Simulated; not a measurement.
Geometry relaxation of Sr₄Ca₂Bi₂O (part 1 of 3)

Sr₄Ca₂Bi₂O (I4mm, 9 atoms in the cell), computed with DFT PBE+D3(BJ), scalar-relativistic, plane waves, PAW, no spin polarisation.

The structure derives from a Materials Project entry. It belongs to a series of runs on one base structure; here: 2 Ca put on empty site 1 of 1 host cells, relaxed.

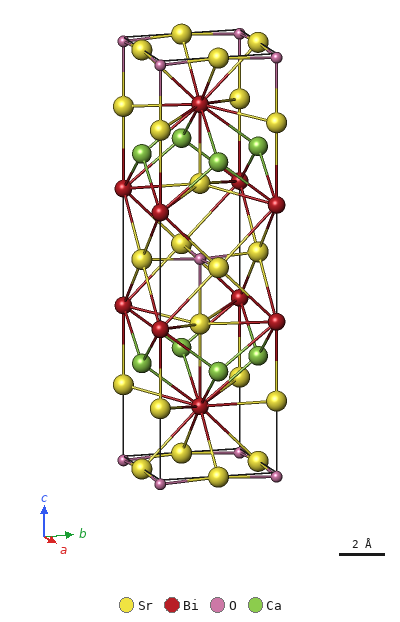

Fig. 1: The input geometry (ball-and-stick view of the cell 2 times as large as that of the calculation, set on its symmetry axes, seen slightly off an axis). An atom can appear more than once, as a periodic image.

Input:
```yaml
crystal:
  lattice:
    - [-2.7394202518, 2.7394202518, 9.616650961]
    - [2.7394202518, -2.7394202518, 9.616650961]
    - [2.7394202518, 2.7394202518, -9.616650961]
  atoms:
    - { symbol: Sr, position: [0.8347312337, 0.8347312337, 0.0] }
    - { symbol: Sr, position: [0.1704820161, 0.1704820161, 1.0] }
    - { symbol: Sr, position: [0.9980969071, 0.4980969071, 0.5] }
    - { symbol: Sr, position: [0.4980969071, 0.9980969071, 0.5] }
    - { symbol: Bi, position: [0.6385064338, 0.6385064338, 1.0] }
    - { symbol: Bi, position: [0.3597109034, 0.3597109034, 0.0] }
    - { symbol: O, position: [0.9899755988, 0.9899755988, 0.0] }
    - { symbol: Ca, position: [0.25, 0.75, 0.5] }
    - { symbol: Ca, position: [0.75, 0.25, 0.5] }
basis:
  ecutwfc: 420
kpoints:
  mp_grid: { grid: [6, 6, 6] }
hamiltonian:
  xc: pbe
  dispersion: d3bj
scf:
  occupations: { method: gaussian, width: 0.1 }
output:
  forces: true
  stress: true
  eigenvalues: true
relax:
  adjacent_minimum: "off"
  f_tol: 0.0325
  max_steps: 70
  cell: { stress_tol: 0.24 }
```

Machine: 2 threads of Intel Xeon @ 2.50GHz (Skylake/Cascade Lake), 189 GiB of memory available, shared host.

Launched with:
```bash
dft run input.yaml --threads 2 --pin off --max-ram 5120MiB --backend cpu --events-out ev --progress --plain --runs-dir out
```

Output:
```
basis.fft_grid_basis auto: the FFT boxes are laid along the combinations [[1, 0, 1], [0, 1, 1], [0, 0, 1]] of the cell's own vectors, 5.479, 5.479 and 10.368 Å long. The dense box has 40×40×72 points. Along the cell's own vectors, as sized, it would have 72×72×72, 3.24 times as many. Of the 8 symmetry operations that the crystal satisfies within crystal.symmetry.tolerance (time reversal apart; of a slab, those that keep its plane) the dense box along the cell's own vectors carries 8, and the one as laid loses 6 of those. basis.fft_grid_basis: typed keeps the cell's own vectors: state it where this run's energies or levels are differenced outside the engine with another run's, or held beside a run that keeps those vectors.
Engine: dft, x86_64-unknown-linux-gnu
Pseudopotentials: kind: paw
Pseudopotential: Sr, paw, valence charge 10, recommended cutoff 420 eV (normal), Sr.paw
Pseudopotential: Bi, paw, valence charge 15, recommended cutoff 420 eV (normal), Bi.paw
Pseudopotential: O, paw, valence charge 6, recommended cutoff 420 eV (normal), O.paw
Pseudopotential: Ca, paw, valence charge 10, recommended cutoff 420 eV (normal), Ca.paw
Functional definition: PBE
  parameter kappa = 0.804
  parameter beta = 0.06672455060314922
  exchange = pbe_x(kappa = kappa, mu = beta*pi^2/3)
  correlation = pbe_c(beta = beta)
Crystal: 9 atoms, lattice volume = 288.670 Å³
Basis set: ecut = 420 eV, 5633 PW (Γ), FFT grids on a1+a3, a2+a3, a3, exchange–correlation on 80×80×144 points (8 copies of the dense FFT grid, shifted against one another)
Bands: 58, of which v1, the nominal top of the filled ones, is band 48 counted from 1 (47 counted from 0)
Symmetry: 8 space group operations
Space group: I4mm (ITA 107), of the structure as read, at distance tolerance 6.6e-5 Å
k-points: 30 of 216 (time reversal used)
Non-local potential: Sr, projectors of the file, l = 0: 3, l = 1: 2, l = 2: 2
Non-local potential: Bi, projectors of the file, l = 0: 2, l = 1: 2, l = 2: 2, l = 3: 2
Non-local potential: O, projectors of the file, l = 0: 2, l = 1: 2, l = 2: 1
Non-local potential: Ca, projectors of the file, l = 0: 3, l = 1: 2, l = 2: 2
PAW form: soft (Blöchl's): semilocal exchange-correlation on the pseudo side does not see the compensation charge
PAW one-centre angular grid: Sr, 110 points (default); XC on 64 Gauss nodes
PAW one-centre angular grid: Bi, 590 points (default); XC on 64 Gauss nodes
PAW one-centre angular grid: O, 110 points (default); XC on 64 Gauss nodes
PAW one-centre angular grid: Ca, 110 points (default); XC on 64 Gauss nodes
Initial density: superposition of atomic densities (neutral atoms: chi_scale 0, normalization atom), corrected by the library's trained network
Initial wavefunctions: pseudopotential atomic-orbital guess
Functional: x = pbe(κ = 0.804, μ = 0.2195149727645171), c = pbe(β = 0.06672455060314922)
SCF iter   1: F=—  HF=-43177.273127 eV  |F-HF|=—  |Δ(HF+E_count)|=         —  Δρ=3.97e-3  dr2=3.17e-1  ethr=1.77e-3  ⟨swp⟩=12.9  Hψ=9317  notcnv=0
preconditioner: auto → Kerker (q_TF=auto, 2.271 Å⁻¹)  [metal: Δε(μ)=0.021 eV  Ē_g=4.724 eV  σ=0.100 eV  W_gap=0.12  n_scr=50 (ndim 8)  ℏωp=11.1 eV  f_vac=0.000  D(μ)=9.98/eV (n_scr^D=62)]
SCF iter   2: F=—  HF=-43177.251642 eV  |F-HF|=—  |Δ(HF+E_count)|=   2.15e-2  Δρ=2.48e-3  dr2=1.33e-1  ethr=3.30e-4  ⟨swp⟩=1.2  Hψ=2025  notcnv=0  defer=5
SCF iter   3: F=—  HF=-43177.237128 eV  |F-HF|=—  |Δ(HF+E_count)|=   1.45e-2  Δρ=8.38e-4  dr2=2.33e-3  ethr=1.38e-4  ⟨swp⟩=2.0  Hψ=2021  notcnv=0  defer=6
SCF iter   4: F=—  HF=-43177.237501 eV  |F-HF|=—  |Δ(HF+E_count)|=   3.73e-4  Δρ=8.38e-4  dr2=2.57e-3  ethr=2.42e-6  ⟨swp⟩=2.5  Hψ=2363  notcnv=0  defer=5
SCF iter   5: F=—  HF=-43177.237193 eV  |F-HF|=—  |Δ(HF+E_count)|=   3.09e-4  Δρ=2.88e-4  dr2=3.85e-4  ethr=2.42e-6  ⟨swp⟩=2.0  Hψ=2059  notcnv=0  defer=6
SCF iter   6: F=—  HF=-43177.237150 eV  |F-HF|=—  |Δ(HF+E_count)|=   4.33e-5  Δρ=5.85e-5  dr2=3.70e-5  ethr=4.01e-7  ⟨swp⟩=2.0  Hψ=2254  notcnv=0  defer=9
SCF iter   7: F=—  HF=-43177.237379 eV  |F-HF|=—  |Δ(HF+E_count)|=   2.29e-4  Δρ=2.17e-5  dr2=6.26e-6  ethr=3.86e-8  ⟨swp⟩=2.0  Hψ=2100  notcnv=0  defer=29
SCF iter   8: F=—  HF=-43177.237378 eV  |F-HF|=—  |Δ(HF+E_count)|=   1.05e-6  Δρ=7.26e-6  dr2=5.42e-7  ethr=6.52e-9  ⟨swp⟩=2.0  Hψ=2175  notcnv=0  defer=29
SCF iter   9: F=-43177.237378 eV  HF=-43177.237378 eV  |F-HF|=3.71e-8  |Δ(HF+E_count)|=   3.21e-8  Δρ=2.35e-6  dr2=5.43e-8  ethr=1.04e-10  ⟨swp⟩=14.2  Hψ=8864  notcnv=0
SCF 1 converged in 9 iterations: F = -43177.237378 eV  dr2 = 5.43e-8
  greatest PAW one-centre occupation: 0.995 electrons in one spin orbital (limit 2), on the Ca atom at site 8 (counted from 0), in its partial waves of l = 0
relax step   1: F+E_penalty+E_count = -43177.23737770 eV  Δ(F+E_penalty+E_count) = +0.000e0 eV  max|allowed force component| = 1.872e0 eV/Å  Δτ_max = 0.0000 Å  P = -2.354 GPa  Ω = 288.670 Å³  (9 SCF iters, dr2 threshold 1.00e-7 eV, accepted)
Crystal: 9 atoms, lattice volume = 278.860 Å³
Basis set: ecut = 420 eV, 5407 PW (Γ), FFT grids on a1+a3, a2+a3, a3, exchange–correlation on 80×80×144 points (8 copies of the dense FFT grid, shifted against one another)
Initial density: handed on by an earlier stage of this run
Initial wavefunctions: those handed on with the density
iter 1 solved again at ethr=6.68e-4 eV; its pass at ethr=3.10e-3 eV (dr2=6.41e-1 eV) is discarded
SCF iter   1: F=—  HF=-43178.113402 eV  |F-HF|=—  |Δ(HF+E_count)|=         —  Δρ=5.99e-3  dr2=6.24e-1  ethr=6.68e-4  ⟨swp⟩=1.2  Hψ=10282  notcnv=0
preconditioner: auto → Kerker (q_TF=auto, 2.284 Å⁻¹)  [metal: Δε(μ)=0.004 eV  Ē_g=4.916 eV  σ=0.100 eV  W_gap=0.02  n_scr=50 (ndim 8)  ℏωp=11.3 eV  f_vac=0.000  D(μ)=10.86/eV (n_scr^D=94)]
SCF iter   2: F=—  HF=-43178.060668 eV  |F-HF|=—  |Δ(HF+E_count)|=   5.27e-2  Δρ=3.55e-3  dr2=2.19e-1  ethr=6.50e-4  ⟨swp⟩=1.4  Hψ=1753  notcnv=0
SCF iter   3: F=—  HF=-43178.033523 eV  |F-HF|=—  |Δ(HF+E_count)|=   2.71e-2  Δρ=3.06e-3  dr2=2.53e-2  ethr=2.28e-4  ⟨swp⟩=2.9  Hψ=2465  notcnv=0  defer=1
SCF iter   4: F=—  HF=-43178.029309 eV  |F-HF|=—  |Δ(HF+E_count)|=   4.21e-3  Δρ=5.86e-4  dr2=1.92e-3  ethr=2.64e-5  ⟨swp⟩=2.0  Hψ=2494  notcnv=0  defer=2
SCF iter   5: F=—  HF=-43178.029092 eV  |F-HF|=—  |Δ(HF+E_count)|=   2.17e-4  Δρ=2.10e-4  dr2=2.34e-4  ethr=2.00e-6  ⟨swp⟩=2.0  Hψ=2170  notcnv=0  defer=3
SCF iter   6: F=—  HF=-43178.029303 eV  |F-HF|=—  |Δ(HF+E_count)|=   2.10e-4  Δρ=5.98e-5  dr2=4.02e-5  ethr=2.43e-7  ⟨swp⟩=2.0  Hψ=2035  notcnv=0  defer=3
SCF iter   7: F=—  HF=-43178.029298 eV  |F-HF|=—  |Δ(HF+E_count)|=   4.87e-6  Δρ=2.68e-5  dr2=7.15e-6  ethr=4.19e-8  ⟨swp⟩=2.7  Hψ=2934  notcnv=0  defer=3
SCF iter   8: F=-43178.029297 eV  HF=-43178.029297 eV  |F-HF|=2.31e-7  |Δ(HF+E_count)|=   1.04e-6  Δρ=9.50e-6  dr2=6.67e-7  ethr=9.37e-10  ⟨swp⟩=10.2  Hψ=9128  notcnv=0
SCF 2 converged in 8 iterations: F = -43178.029297 eV  dr2 = 6.67e-7
[... from here on the iterations of each SCF are left out, up to the last one ...]
relax step   2: F+E_penalty+E_count = -43178.02929650 eV  Δ(F+E_penalty+E_count) = -7.919e-1 eV  max|allowed force component| = 1.595e0 eV/Å  Δτ_max = 0.1979 Å  P = -1.594 GPa  Ω = 278.860 Å³  energy of the carried Pulay correction = +3.182e-3 eV  (8 SCF iters, dr2 threshold 9.00e-7 eV, accepted)
Crystal: 9 atoms, lattice volume = 272.489 Å³
Basis set: ecut = 420 eV, 5295 PW (Γ), FFT grids on a1+a3, a2+a3, a3, exchange–correlation on 80×80×144 points (8 copies of the dense FFT grid, shifted against one another)
preconditioner: auto → Kerker (q_TF=auto, 2.293 Å⁻¹)  [metal: Δε(μ)=0.007 eV  Ē_g=5.058 eV  σ=0.100 eV  W_gap=0.04  n_scr=50 (ndim 8)  ℏωp=11.5 eV  f_vac=0.000  D(μ)=10.20/eV (n_scr^D=62)]
SCF 3 converged in 8 iterations: F = -43178.618581 eV  dr2 = 6.38e-7
relax step   3: F+E_penalty+E_count = -43178.61858075 eV  Δ(F+E_penalty+E_count) = -5.893e-1 eV  max|allowed force component| = 1.288e0 eV/Å  Δτ_max = 0.1968 Å  P = -0.567 GPa  Ω = 272.489 Å³  energy of the carried Pulay correction = +5.309e-3 eV  (8 SCF iters, dr2 threshold 9.00e-7 eV, accepted)
Crystal: 9 atoms, lattice volume = 271.012 Å³
Basis set: ecut = 420 eV, 5263 PW (Γ), FFT grids on a1+a3, a2+a3, a3, exchange–correlation on 80×80×144 points (8 copies of the dense FFT grid, shifted against one another)
preconditioner: auto → Kerker (q_TF=auto, 2.295 Å⁻¹)  [metal: Δε(μ)=0.010 eV  Ē_g=5.114 eV  σ=0.100 eV  W_gap=0.06  n_scr=50 (ndim 8)  ℏωp=11.5 eV  f_vac=0.000  D(μ)=10.40/eV (n_scr^D=86)]
SCF 4 converged in 8 iterations: F = -43178.970800 eV  dr2 = 7.27e-7
relax step   4: F+E_penalty+E_count = -43178.97079952 eV  Δ(F+E_penalty+E_count) = -3.522e-1 eV  max|allowed force component| = 1.005e0 eV/Å  Δτ_max = 0.1950 Å  P = +0.161 GPa  Ω = 271.012 Å³  energy of the carried Pulay correction = +5.808e-3 eV  (8 SCF iters, dr2 threshold 9.00e-7 eV, accepted)
Crystal: 9 atoms, lattice volume = 270.326 Å³
Basis set: ecut = 420 eV, 5297 PW (Γ), FFT grids on a1+a3, a2+a3, a3, exchange–correlation on 80×80×144 points (8 copies of the dense FFT grid, shifted against one another)
preconditioner: auto → Kerker (q_TF=auto, 2.296 Å⁻¹)  [metal: Δε(μ)=0.001 eV  Ē_g=5.170 eV  σ=0.100 eV  W_gap=0.01  n_scr=50 (ndim 8)  ℏωp=11.5 eV  f_vac=0.000  D(μ)=10.47/eV (n_scr^D=80)]
SCF 5 converged in 8 iterations: F = -43179.345444 eV  dr2 = 5.20e-7
relax step   5: F+E_penalty+E_count = -43179.34544385 eV  Δ(F+E_penalty+E_count) = -3.746e-1 eV  max|allowed force component| = 5.939e-1 eV/Å  Δτ_max = 0.2000 Å  P = +0.785 GPa  Ω = 270.326 Å³  energy of the carried Pulay correction = +6.041e-3 eV  (8 SCF iters, dr2 threshold 9.00e-7 eV, accepted)
Crystal: 9 atoms, lattice volume = 274.995 Å³
Basis set: ecut = 420 eV, 5393 PW (Γ), FFT grids on a1+a3, a2+a3, a3, exchange–correlation on 80×80×144 points (8 copies of the dense FFT grid, shifted against one another)
preconditioner: auto → Kerker (q_TF=auto, 2.289 Å⁻¹)  [metal: Δε(μ)=0.007 eV  Ē_g=5.216 eV  σ=0.100 eV  W_gap=0.04  n_scr=50 (ndim 8)  ℏωp=11.4 eV  f_vac=0.000  D(μ)=9.13/eV (n_scr^D=54)]
SCF 6 converged in 8 iterations: F = -43179.573311 eV  dr2 = 5.26e-7
relax step   6: F+E_penalty+E_count = -43179.57331066 eV  Δ(F+E_penalty+E_count) = -2.279e-1 eV  max|allowed force component| = 5.327e-1 eV/Å  Δτ_max = 0.1960 Å  P = +0.710 GPa  Ω = 274.995 Å³  energy of the carried Pulay correction = +4.466e-3 eV  (8 SCF iters, dr2 threshold 9.00e-7 eV, accepted)
Crystal: 9 atoms, lattice volume = 281.600 Å³
Basis set: ecut = 420 eV, 5555 PW (Γ), FFT grids on a1+a3, a2+a3, a3, exchange–correlation on 80×80×144 points (8 copies of the dense FFT grid, shifted against one another)
preconditioner: auto → Kerker (q_TF=auto, 2.280 Å⁻¹)  [metal: Δε(μ)=0.005 eV  Ē_g=5.153 eV  σ=0.100 eV  W_gap=0.03  n_scr=50 (ndim 8)  ℏωp=11.3 eV  f_vac=0.000  D(μ)=7.22/eV (n_scr^D=50)]
SCF 7 converged in 7 iterations: F = -43179.986928 eV  dr2 = 8.46e-7
relax step   7: F+E_penalty+E_count = -43179.98692803 eV  Δ(F+E_penalty+E_count) = -4.136e-1 eV  max|allowed force component| = 3.534e-1 eV/Å  Δτ_max = 0.1388 Å  P = -0.070 GPa  Ω = 281.600 Å³  energy of the carried Pulay correction = +2.282e-3 eV  (7 SCF iters, dr2 threshold 9.00e-7 eV, accepted)
Crystal: 9 atoms, lattice volume = 278.894 Å³
Basis set: ecut = 420 eV, 5445 PW (Γ), FFT grids on a1+a3, a2+a3, a3, exchange–correlation on 80×80×144 points (8 copies of the dense FFT grid, shifted against one another)
preconditioner: auto → Kerker (q_TF=auto, 2.284 Å⁻¹)  [metal: Δε(μ)=0.005 eV  Ē_g=5.143 eV  σ=0.100 eV  W_gap=0.03  n_scr=50 (ndim 8)  ℏωp=11.3 eV  f_vac=0.000  D(μ)=5.28/eV (n_scr^D=34)]
SCF 8 converged in 9 iterations: F = -43180.346104 eV  dr2 = 1.36e-7
relax step   8: F+E_penalty+E_count = -43180.34610358 eV  Δ(F+E_penalty+E_count) = -3.592e-1 eV  max|allowed force component| = 4.418e-1 eV/Å  Δτ_max = 0.1648 Å  P = +0.410 GPa  Ω = 278.894 Å³  energy of the carried Pulay correction = +3.171e-3 eV  (9 SCF iters, dr2 threshold 9.00e-7 eV, accepted)
Crystal: 9 atoms, lattice volume = 277.995 Å³
Basis set: ecut = 420 eV, 5465 PW (Γ), FFT grids on a1+a3, a2+a3, a3, exchange–correlation on 80×80×144 points (8 copies of the dense FFT grid, shifted against one another)
preconditioner: auto → Kerker (q_TF=auto, 2.285 Å⁻¹)  [metal: Δε(μ)=0.023 eV  Ē_g=5.157 eV  σ=0.100 eV  W_gap=0.13  n_scr=52 (ndim 8)  ℏωp=11.4 eV  f_vac=0.000  D(μ)=4.20/eV (n_scr^D=20)]
SCF 9 converged in 9 iterations: F = -43180.396002 eV  dr2 = 1.75e-7
relax step   9: F+E_penalty+E_count = -43180.39600178 eV  Δ(F+E_penalty+E_count) = -4.990e-2 eV  max|allowed force component| = 5.508e-1 eV/Å  Δτ_max = 0.1344 Å  P = +1.023 GPa  Ω = 277.995 Å³  energy of the carried Pulay correction = +3.468e-3 eV  (9 SCF iters, dr2 threshold 9.00e-7 eV, accepted)
Crystal: 9 atoms, lattice volume = 285.353 Å³
Basis set: ecut = 420 eV, 5569 PW (Γ), FFT grids on a1+a3, a2+a3, a3, exchange–correlation on 80×80×144 points (8 copies of the dense FFT grid, shifted against one another)
preconditioner: auto → Kerker (q_TF=auto, 2.275 Å⁻¹)  [metal: Δε(μ)=0.035 eV  Ē_g=5.165 eV  σ=0.100 eV  W_gap=0.19  n_scr=52 (ndim 8)  ℏωp=11.2 eV  f_vac=0.000  D(μ)=4.73/eV (n_scr^D=22)]
SCF 10 converged in 8 iterations: F = -43180.474596 eV  dr2 = 5.10e-7
relax step  10: F+E_penalty+E_count = -43180.47459633 eV  Δ(F+E_penalty+E_count) = -7.859e-2 eV  max|allowed force component| = 8.931e-2 eV/Å  Δτ_max = 0.0623 Å  P = -0.167 GPa  Ω = 285.353 Å³  energy of the carried Pulay correction = +1.064e-3 eV  (8 SCF iters, dr2 threshold 9.00e-7 eV, accepted)
```

Timing: the PBE+D3(BJ) cell relaxation behind this (9 atoms in its input) took 11 min on 2 threads of Intel Xeon at 2.5 GHz (Skylake/Cascade Lake). The machine was shared, so the time is rough. The program was a development build.
